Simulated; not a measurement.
# Cost against accuracy in the optics of Zr3Cd2, part 2 of 2

How far do the settings move the optical read-outs of Zr3Cd2?

DFT, PBE, plane-wave PAW, default files, scalar-relativistic, independent-particle optical response without local fields.

So far. Step 3 (Functional LDA): The conductivity's main peak above 1 eV goes from 2.02 to 1.97 eV, the Drude plasma energy along the first axis goes from 4.23 to 4.30 eV and the centre of weight of the strongest loss peak goes from 8.23 to 8.20 eV, at about the same cost.

## 5. Spin-orbit coupling

Does spin-orbit coupling matter here? It needs spinor wave functions, so it costs several times more.

This step: DFT, PBE, plane-wave PAW, default files, with spin-orbit coupling, independent-particle optical response without local fields.

input.yaml

```yaml
crystal:
  lattice:
    - [5.3, 0.0, 0.0]
    - [0.0, 6.52, 0.0]
    - [0.0, 0.0, 7.86]
  atoms:
    - { symbol: Cd, position: [0.5, 0.0, 0.5] }
    - { symbol: Cd, position: [0.5, 0.5, 0.5] }
    - { symbol: Zr, position: [0.0, 0.0, 0.0] }
    - { symbol: Zr, position: [0.5, 0.0, 0.0] }
    - { symbol: Zr, position: [0.0, 0.0, 0.5] }
kpoints:
  mp_grid: { grid: [4, 4, 3] }
scf:
  occupations: { method: fermi_dirac, width: 0.05 }
hamiltonian:
  xc: pbe
  pseudopotentials: { kind: paw_fr }
magnetization:
  noncollinear: true
  spin_orbit: true
output:
  optics:
    e_range: [0, 20]
    de: 0.05
    sigma: 0.1
    drude_damping: 0.03
    nscf_kmesh: { grid: [4, 4, 4] }
    bands: { spectra_wanted_up_to: 20 }
```

On the command line:

```
$ dft run input.yaml --threads 4 --pin off --max-ram 8192MiB --backend cpu --events-out ev --progress --plain --runs-dir out
```

Numbers of over 12 decimals in the logs are rounded to 6 here.

Log:

```text
Engine: dft, aarch64-unknown-linux-gnu
Pseudopotentials: kind: paw_fr
Pseudopotential: Cd, paw_fr, valence charge 20, recommended cutoff 420 eV (normal), Cd.paw#standard-fr
Pseudopotential: Zr, paw_fr, valence charge 12, recommended cutoff 420 eV (normal), Zr.paw#standard-fr
Functional definition: PBE
  parameter kappa = 0.804
  parameter beta = 0.066725
  exchange = pbe_x(kappa = kappa, mu = beta*pi^2/3)
  correlation = pbe_c(beta = beta)
non-collinear run that drives no moment, with spin-orbit: no starting moment large enough to seed its density (crystal.atoms[].spin), no starting occupations that ask for one, no magnetisation constraint and no magnetic field, so the semilocal B_xc is pinned to zero
Crystal: 5 atoms, lattice volume = 271.610 Å³
Basis set: ecut = 420 eV, 5275 PW (Γ)
Bands: 92, of which v1, the nominal top of the filled ones, is band 76 counted from 1 (75 counted from 0)
Symmetry: 8 space group operations + 8 with time reversal
Magnetic group: BNS 47.250 (UNI 348), of the structure as read, at distance tolerance 6.5e-5 Å
k-points: 18 of 48
Projection manifold: j_resolved (fully-relativistic pseudo-atomic orbitals)
Non-local potential: Cd, projectors of the file, l = 0: 3, l = 1: 4, l = 2: 4, l = 3: 2
Non-local potential: Zr, projectors of the file, l = 0: 3, l = 1: 4, l = 2: 4, l = 3: 4
PAW form: soft (Blöchl's): semilocal exchange-correlation on the pseudo side does not see the compensation charge
PAW one-centre angular grid: Cd, 590 points (default); XC on 64 Gauss nodes
PAW one-centre angular grid: Zr, 590 points (default); XC on 64 Gauss nodes
Initial density: superposition of atomic densities (chi_scale 0.1, normalization cell, long waves kept (reshape's long-wave potential 0.09 eV rms))
Initial wavefunctions: pseudopotential atomic-orbital guess
Functional: x = pbe(κ = 0.804, μ = 0.219515), c = pbe(β = 0.066725)
SCF iter   1: F=—  HF=-29067.053108 eV  |F-HF|=—  |Δ(HF+E_count)|=         —  Δρ=7.79e-2  dr2=1.04e2  dr2_m=0.00e0 (ungated)  ethr=3.10e-3  |M|=0.00e0 ∫|m|=0.00e0 μB  |m|>n=0.0e0 m-floor=0.0e0 τ_xc=0.0e0  β_m=0.30  ⟨swp⟩=8.1  Hψ=3833  notcnv=0
preconditioner: auto → none  [metal: Δε(μ)=0.034 eV  Ē_g=4.264 eV  σ=0.050 eV  W_gap=0.17  n_scr=42 (ndim 8)  ℏωp=13.5 eV  f_vac=0.224  D(μ)=8.68/eV (n_scr^D=66)  sad-step TF]
SCF iter   2: F=—  HF=-29060.582854 eV  |F-HF|=—  |Δ(HF+E_count)|=    6.47e0  Δρ=3.64e-2  dr2=1.19e1  dr2_m=0.00e0 (ungated)  ethr=3.10e-3  |M|=0.00e0 ∫|m|=0.00e0 μB  |m|>n=0.0e0 m-floor=0.0e0 τ_xc=0.0e0  β_m=0.25  ⟨swp⟩=3.4  Hψ=1813  notcnv=0  defer=28
SCF iter   3: F=—  HF=-29059.218769 eV  |F-HF|=—  |Δ(HF+E_count)|=    1.36e0  Δρ=3.05e-2  dr2=1.53e1  dr2_m=0.00e0 (ungated)  ethr=3.10e-3  |M|=0.00e0 ∫|m|=0.00e0 μB  |m|>n=0.0e0 m-floor=0.0e0 τ_xc=0.0e0  β_m=0.26  ⟨swp⟩=4.2  Hψ=1798  notcnv=0  defer=2
SCF iter   4: F=—  HF=-29058.074165 eV  |F-HF|=—  |Δ(HF+E_count)|=    1.14e0  Δρ=1.19e-2  dr2=6.17e-1  dr2_m=0.00e0 (ungated)  ethr=3.10e-3  |M|=0.00e0 ∫|m|=0.00e0 μB  |m|>n=0.0e0 m-floor=0.0e0 τ_xc=0.0e0  β_m=0.32  ⟨swp⟩=3.8  Hψ=1222  notcnv=0  defer=24
SCF iter   5: F=—  HF=-29058.021755 eV  |F-HF|=—  |Δ(HF+E_count)|=   5.24e-2  Δρ=9.49e-3  dr2=6.05e-1  dr2_m=0.00e0 (ungated)  ethr=8.12e-4  |M|=0.00e0 ∫|m|=0.00e0 μB  |m|>n=0.0e0 m-floor=0.0e0 τ_xc=0.0e0  β_m=0.30  ⟨swp⟩=3.9  Hψ=1299  notcnv=0  defer=26
SCF iter   6: F=—  HF=-29057.985716 eV  |F-HF|=—  |Δ(HF+E_count)|=   3.60e-2  Δρ=6.30e-3  dr2=4.39e-1  dr2_m=0.00e0 (ungated)  ethr=7.96e-4  |M|=0.00e0 ∫|m|=0.00e0 μB  |m|>n=0.0e0 m-floor=0.0e0 τ_xc=0.0e0  β_m=0.29  ⟨swp⟩=2.9  Hψ=1125  notcnv=0  defer=20
SCF iter   7: F=—  HF=-29057.963660 eV  |F-HF|=—  |Δ(HF+E_count)|=   2.21e-2  Δρ=2.12e-3  dr2=1.34e-2  dr2_m=0.00e0 (ungated)  ethr=5.78e-4  |M|=0.00e0 ∫|m|=0.00e0 μB  |m|>n=0.0e0 m-floor=0.0e0 τ_xc=0.0e0  β_m=0.34  ⟨swp⟩=2.6  Hψ=1046  notcnv=0  defer=4
SCF iter   8: F=—  HF=-29057.965108 eV  |F-HF|=—  |Δ(HF+E_count)|=   1.45e-3  Δρ=1.37e-3  dr2=1.49e-2  dr2_m=0.00e0 (ungated)  ethr=1.77e-5  |M|=0.00e0 ∫|m|=0.00e0 μB  |m|>n=0.0e0 m-floor=0.0e0 τ_xc=0.0e0  β_m=0.34  ⟨swp⟩=2.0  Hψ=923  notcnv=0  defer=4
SCF iter   9: F=—  HF=-29057.965304 eV  |F-HF|=—  |Δ(HF+E_count)|=   1.96e-4  Δρ=3.90e-4  dr2=3.19e-4  dr2_m=0.00e0 (ungated)  ethr=1.77e-5  |M|=0.00e0 ∫|m|=0.00e0 μB  |m|>n=0.0e0 m-floor=0.0e0 τ_xc=0.0e0  β_m=0.41  ⟨swp⟩=1.4  Hψ=843  notcnv=0  defer=4
[...]
SCF iter  16: F=—  HF=-29057.965564 eV  |F-HF|=—  |Δ(HF+E_count)|=   1.08e-9  Δρ=1.13e-6  dr2=1.22e-8  dr2_m=0.00e0 (ungated)  ethr=1.29e-10  |M|=0.00e0 ∫|m|=0.00e0 μB  |m|>n=0.0e0 m-floor=0.0e0 τ_xc=0.0e0  β_m=0.43  ⟨swp⟩=2.0  Hψ=919  notcnv=0  defer=4
SCF iter  17: F=—  HF=-29057.965564 eV  |F-HF|=—  |Δ(HF+E_count)|=  5.46e-10  Δρ=5.52e-7  dr2=1.91e-9  dr2_m=0.00e0 (ungated)  ethr=1.60e-11  |M|=0.00e0 ∫|m|=0.00e0 μB  |m|>n=0.0e0 m-floor=0.0e0 τ_xc=0.0e0  β_m=0.39  ⟨swp⟩=2.1  Hψ=969  notcnv=0  defer=4
SCF iter  18: F=—  HF=-29057.965564 eV  |F-HF|=—  |Δ(HF+E_count)|=  5.46e-11  Δρ=2.62e-7  dr2=4.71e-10  dr2_m=0.00e0 (ungated)  ethr=2.52e-12  |M|=0.00e0 ∫|m|=0.00e0 μB  |m|>n=0.0e0 m-floor=0.0e0 τ_xc=0.0e0  β_m=0.38  ⟨swp⟩=2.0  Hψ=946  notcnv=0  defer=4
SCF iter  19: F=—  HF=-29057.965564 eV  |F-HF|=—  |Δ(HF+E_count)|=  1.09e-11  Δρ=8.65e-8  dr2=1.23e-11  dr2_m=0.00e0 (ungated)  ethr=1.00e-12  |M|=0.00e0 ∫|m|=0.00e0 μB  |m|>n=0.0e0 m-floor=0.0e0 τ_xc=0.0e0  β_m=0.45  ⟨swp⟩=1.6  Hψ=838  notcnv=0  defer=4
SCF iter  20: F=—  HF=-29057.965564 eV  |F-HF|=—  |Δ(HF+E_count)|=    0.00e0  Δρ=5.13e-8  dr2=2.38e-11  dr2_m=0.00e0 (ungated)  ethr=1.00e-12  |M|=0.00e0 ∫|m|=0.00e0 μB  |m|>n=0.0e0 m-floor=0.0e0 τ_xc=0.0e0  β_m=0.47  ⟨swp⟩=5.9  Hψ=2077  notcnv=0
SCF iter  21: F=—  HF=-29057.965564 eV  |F-HF|=—  |Δ(HF+E_count)|=  7.28e-12  Δρ=2.86e-8  dr2=1.38e-11  dr2_m=0.00e0 (ungated)  ethr=1.00e-12  |M|=0.00e0 ∫|m|=0.00e0 μB  |m|>n=0.0e0 m-floor=0.0e0 τ_xc=0.0e0  β_m=0.36  ⟨swp⟩=1.1  Hψ=827  notcnv=0
SCF iter  22: F=-29057.965564 eV  HF=-29057.965564 eV  |F-HF|=7.28e-12  |Δ(HF+E_count)|=  7.28e-12  Δρ=1.13e-8  dr2=1.73e-12  dr2_m=0.00e0 (ungated)  ethr=1.00e-12  |M|=0.00e0 ∫|m|=0.00e0 μB  |m|>n=0.0e0 m-floor=0.0e0 τ_xc=0.0e0  ⟨swp⟩=2.0  Hψ=1026  notcnv=0
SCF 1 converged in 22 iterations: F = -29057.965564 eV  dr2 = 1.73e-12
[...]
NSCF: frozen V_eff on 27 k-points
```

Elapsed: 14 min, on 4 threads of Arm Neoverse V2, shared host; peak memory 4.9 GiB.

The run was cut off at the time limit after its SCF cycle had converged; no result of it is taken.

## 6. Runs side by side

Missteps, static runs and runs along another axis are left out of this table.

Times are for 4 threads of Arm Neoverse V2, shared host. The runs compared:

| no. | run | main peak of the optical conductivity above 1 eV, first axis (eV) | Drude plasma energy, first axis (eV) | centre of weight of the strongest loss peak in the window (eV) | time | memory (GiB) |
| --- | --- | --- | --- | --- | --- | --- |
| 1 | spectrum | 2.020 | 4.230 | 8.234 | 4.3 min | 2.8 |
| 2 | functional LDA | 1.971 | 4.300 | 8.199 | 4.6 min | 2.8 |
| 3 | functional r2SCAN | 1.193 | 4.358 | 8.648 | 6.9 min | 3.3 |

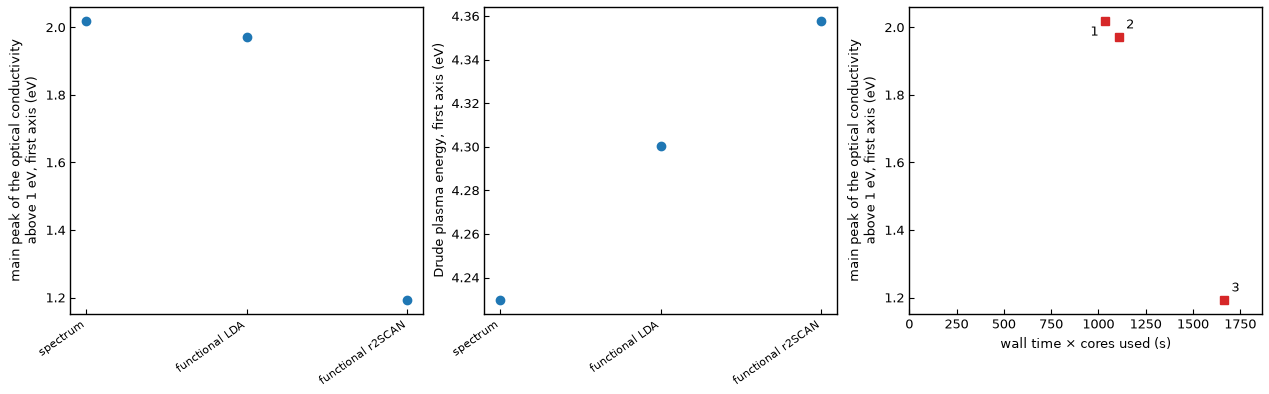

The series as plots; the last panel sets the first result against cost, with the runs numbered as in the table.

## 7. Outcome

```
main peak of the optical conductivity above 1 eV, first axis          : 2.02 eV
Drude plasma energy, first axis                                       : 4.23 eV
centre of weight of the strongest loss peak in the window, first axis : 8.23 eV
```

The Drude plasma energy along the first axis moves most in “functional r2SCAN” (+3 %) and “functional LDA” (+2 %). Along x the bare Drude plasma energy is 4.2 eV; Re ε first rises through zero at 8.25 eV, higher, since interband strength adds to the carriers'. In the base run ε includes the program's bounded estimate of what the bands above those summed add. The carriers' damping of 0.03 eV is typed, not computed; at 0.8 eV the carriers give 2 % of Im ε along the first axis; the rest comes from the sum over bands, which at low energy also holds close bands and the noise of the mesh. The Fermi-Dirac width of 0.05 eV acts as an electron temperature of 580 K in the carriers' term. Besides steps told in other documents, this task had 1 step that ran out of time; those not told in a step above aren't shown.

[Logs are printed without paths, hosts, clocks, repeated set-up lines and the standing remarks that a program may print on its own settings, such as how far it seeks lower states.]

[Hosts, paths, dates, database ids (printed as entryN), source tags and the programs' standing remarks are cut or masked in the printed files.]
